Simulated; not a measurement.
**Pb: single-point calculation**

System: Pb (2 atoms in the cell).
Method: DFT PBEsol, scalar-relativistic, plane waves, PAW, no spin polarisation.

The structure derives from a Materials Project entry.

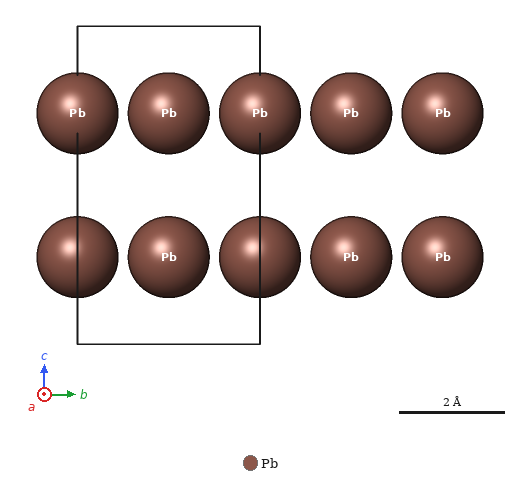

Figure 1. The input geometry (spheres-only view of the cell 2 times as large as that of the calculation, set on its symmetry axes, repeated 1 × 2 × 1, along the a axis).

Input:
```yaml
crystal:
  lattice:
    - [3.0386068135, -1.75031996, 0.0]
    - [3.0386068135, 1.75031996, 0.0]
    - [-2.1154626375, 0.0, 6.0952248674]
  atoms:
    - { symbol: Pb, position: [0.09149159, 0.09149159, 0.2737078] }
    - { symbol: Pb, position: [0.90850841, 0.90850841, 0.7262922] }
basis:
  ecutwfc: 420
  fft_grid_basis: typed
kpoints:
  mp_grid: { grid: [12, 12, 6] }
hamiltonian:
  xc: pbesol
  pseudopotentials: { kind: paw }
scf:
  occupations: { method: gaussian, width: 0.05 }
output:
  forces: true
  stress: true
  eigenvalues: true
  bader: true
  write_density: true
  volumetric_format: npy
```

Hardware: 1 thread of Arm Neoverse N1, 98 GiB of memory available, shared host.

Launch command:
```bash
dft run input.yaml --threads 1 --pin off --max-ram 2560MiB --backend cpu --events-out ev --progress --plain --runs-dir out
```

The program's output:
```
Engine: dft, aarch64-unknown-linux-gnu
Pseudopotentials: kind: paw
Pseudopotential: Pb, paw, valence charge 14, recommended cutoff 420 eV (normal), Pb.paw
Functional definition: PBEsol
  exchange = pbesol_x
  correlation = pbesol_c
Crystal: 2 atoms, lattice volume = 64.835 Å³
Basis set: ecut = 420 eV, 1265 PW (Γ), exchange–correlation on 48×48×90 points (8 copies of the dense FFT grid, shifted against one another)
Bands: 18, of which v1, the nominal top of the filled ones, is band 14 counted from 1 (13 counted from 0)
Symmetry: 4 space group operations
Space group: C2/m (ITA 12), of the structure as read, at distance tolerance 4.0e-5 Å
k-points: 242 of 864
Non-local potential: Pb, projectors of the file, l = 0: 2, l = 1: 2, l = 2: 2, l = 3: 2
PAW form: soft (Blöchl's): semilocal exchange-correlation on the pseudo side does not see the compensation charge
PAW frozen core: Pb, regenerated for the run's functional, and the local potential with it (the file was generated under x = pbe(κ = 0.804, μ = 0.2195149727645171), c = pbe(β = 0.06672455060314922))
PAW one-centre angular grid: Pb, 590 points (default); XC on 64 Gauss nodes
Initial density: superposition of atomic densities (neutral atoms: chi_scale 0, normalization atom), corrected by the library's trained network
Initial wavefunctions: pseudopotential atomic-orbital guess
Functional: x = pbesol(κ = 0.804, μ = 0.12345679012345678), c = pbesol(β = 0.046)
SCF iter   1: F=—  HF=-23509.729924 eV  |F-HF|=—  |Δ(HF+E_count)|=         —  Δρ=1.80e-3  dr2=1.95e-3  ethr=1.77e-3  ⟨swp⟩=6.3  Hψ=21578  notcnv=0
preconditioner: auto → Kerker (q_TF=auto, 2.372 Å⁻¹)  [metal: Δε(μ)=0.014 eV  Ē_g=16.634 eV  σ=0.050 eV  W_gap=0.16  n_scr=16 (ndim 8)  ℏωp=24.4 eV  f_vac=0.000  D(μ)=1.24/eV (n_scr^D=2)]
SCF iter   2: F=—  HF=-23509.727730 eV  |F-HF|=—  |Δ(HF+E_count)|=   2.19e-3  Δρ=1.24e-3  dr2=9.55e-4  ethr=6.95e-6  ⟨swp⟩=2.3  Hψ=9024  notcnv=0
SCF iter   3: F=—  HF=-23509.727519 eV  |F-HF|=—  |Δ(HF+E_count)|=   2.11e-4  Δρ=7.09e-4  dr2=2.27e-4  ethr=3.41e-6  ⟨swp⟩=2.0  Hψ=7666  notcnv=0
SCF iter   4: F=—  HF=-23509.727445 eV  |F-HF|=—  |Δ(HF+E_count)|=   7.40e-5  Δρ=2.38e-4  dr2=4.34e-5  ethr=8.11e-7  ⟨swp⟩=2.5  Hψ=7614  notcnv=0
SCF iter   5: F=—  HF=-23509.727435 eV  |F-HF|=—  |Δ(HF+E_count)|=   9.83e-6  Δρ=6.91e-5  dr2=5.38e-6  ethr=1.55e-7  ⟨swp⟩=2.0  Hψ=5665  notcnv=0
SCF iter   6: F=—  HF=-23509.727434 eV  |F-HF|=—  |Δ(HF+E_count)|=   1.13e-6  Δρ=3.03e-5  dr2=8.85e-7  ethr=1.92e-8  ⟨swp⟩=1.9  Hψ=4701  notcnv=0
SCF iter   7: F=—  HF=-23509.727434 eV  |F-HF|=—  |Δ(HF+E_count)|=   2.34e-7  Δρ=1.57e-5  dr2=1.59e-7  ethr=3.16e-9  ⟨swp⟩=2.8  Hψ=7382  notcnv=0
SCF iter   8: F=-23509.727434 eV  HF=-23509.727434 eV  |F-HF|=1.32e-9  |Δ(HF+E_count)|=   6.46e-8  Δρ=1.43e-6  dr2=1.95e-9  ethr=3.57e-10  ⟨swp⟩=6.2  Hψ=18737  notcnv=0
SCF 1 converged in 8 iterations: F = -23509.727434 eV  dr2 = 1.95e-9
  greatest PAW one-centre occupation: 0.978 electrons in one spin orbital (limit 2), on the Pb atom at site 1 (counted from 0), in its partial waves of l = 2
```

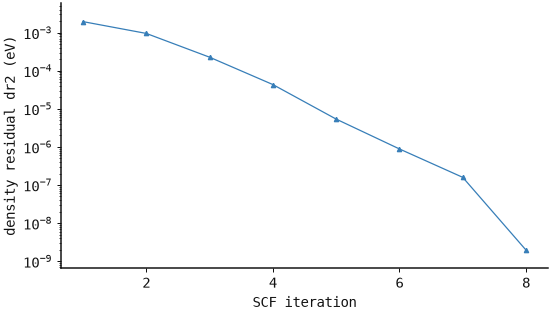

Figure 2. Convergence of the self-consistent field: density residual dr2 against the SCF iteration. The residual falls at every step.

```
SCF converged after 8 iterations
Free energy (F): -23509.727434 eV
Harris-Foulkes:  -23509.727434 eV  (|F-HF|=1.32e-9)
Internal energy: -23509.725907 eV  (E = F + TS)
E sigma→0 (E₀):  -23509.726670 eV
Entropy (-TS):   -0.001527 eV (-0.764 meV/atom)
Fermi energy:    9.796307 eV
--- Per-component energies (eV) ---
  E_band       = -103.626605
  E_kinetic    = 577.500387
  E_local      = -2181.821361  (includes V_loc(G=0)·N_el)
  E_nonlocal   = 703.283842
  E_hartree    = 866.660019
  E_xc         = -437.537846
  E_vxc        = -264.872376  (∫ρ·V_xc dr)
  E_paw        = -20511.441891  (= ΣΔE_a)
  E_vpaw       = -671.036181  (= ΣTr[D̂ρ^β])
  E_aug_tail   = 0.000094  (compensation charges beyond the density's cutoff)
  E_ewald      = -2526.493385
  E_core_change = 0.124233  (= ΣΔE_core)
  E_smearing   = -0.001527  (= −TS)
  E_closure    = 0.000000  (closes the sum)
  Σ components = -23509.727434   (vs F -23509.727434, Δ=0.00e0)
--- Forces (eV/Å), atoms counted from 1 ---
  atom   1  Pb    -0.01928267     0.00000000     0.05281147
  atom   2  Pb     0.01928267     0.00000000    -0.05281147
  max |Σ_I F_I| component: 6.94e-18 eV/Å
--- Stress (GPa, compression-positive) ---
       -1.794092       0.000000       0.003642
        0.000000      -1.685231       0.000000
        0.003642       0.000000      -1.163492
  P = ⅓ Tr σ = -1.5476 GPa (-15.476 kbar)
--- Band table (eV; the first three rows and the last of 242) ---
  k-point 0: bands = ["-7.2764", "-7.1655", "-7.1646", "-7.1617", "-7.1616", "-7.1400", "-7.0240", "-7.0142", "-6.9794", "-6.9702", "-1.6954", "1.3939", "5.7837", "15.9940", "16.1909", "16.2432", "16.2998", "16.4143"]
  k-point 1: bands = ["-7.2837", "-7.1709", "-7.1674", "-7.1607", "-7.1573", "-7.1296", "-7.0424", "-7.0341", "-6.9574", "-6.9500", "-1.5951", "1.0167", "6.4265", "14.5392", "15.8077", "15.8257", "16.7685", "16.8587"]
  k-point 2: bands = ["-7.2958", "-7.1730", "-7.1696", "-7.1629", "-7.1591", "-7.1109", "-7.0631", "-7.0536", "-6.9326", "-6.9245", "-1.3190", "0.3112", "7.9392", "12.2442", "15.4887", "15.5258", "17.1760", "17.3044"]
  k-point 241: bands = ["-7.2874", "-7.2450", "-7.2293", "-7.1766", "-7.0977", "-6.9996", "-6.9868", "-6.9137", "-6.8950", "-6.8615", "1.4742", "3.2090", "6.2337", "7.4129", "9.8972", "12.8533", "13.1117", "13.8712"]
--- Bader charges: 2 sites ---
  site symbol  charge [e]  shift [e]
     0     Pb      0.0000     0.0000
     1     Pb      0.0000     0.0000
  estimated error of the sums over rays = 3.1e-5 e
```

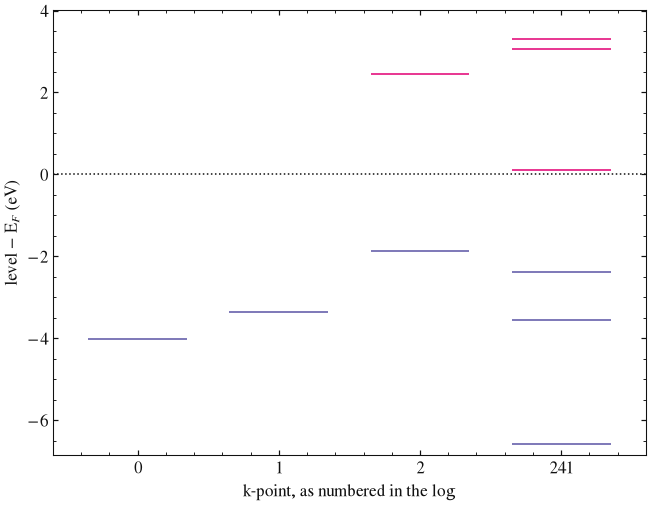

Figure 3. Kohn–Sham levels near the Fermi level (dotted) at the few k-points that the log prints; levels within 0.02 eV of each other stand side by side. The system is metallic on the full mesh.

Results in brief:

| quantity | value |
| --- | --- |
| outcome | converged |
| space group (tolerance 0.01 Å) | C2/m (12) |
| electrons treated | 28 |
| free energy | −23509.7274 eV |
| Fermi energy | 9.796 eV |
| gap on the k-point mesh | none (metallic) |
| pressure | −1.55 GPa |
| largest force (length of the vector) | 0.056 eV/Å |
| wall time | 41 s |
| peak memory | 0.47 GiB |

Spin–orbit coupling is left out, which matters for Pb.
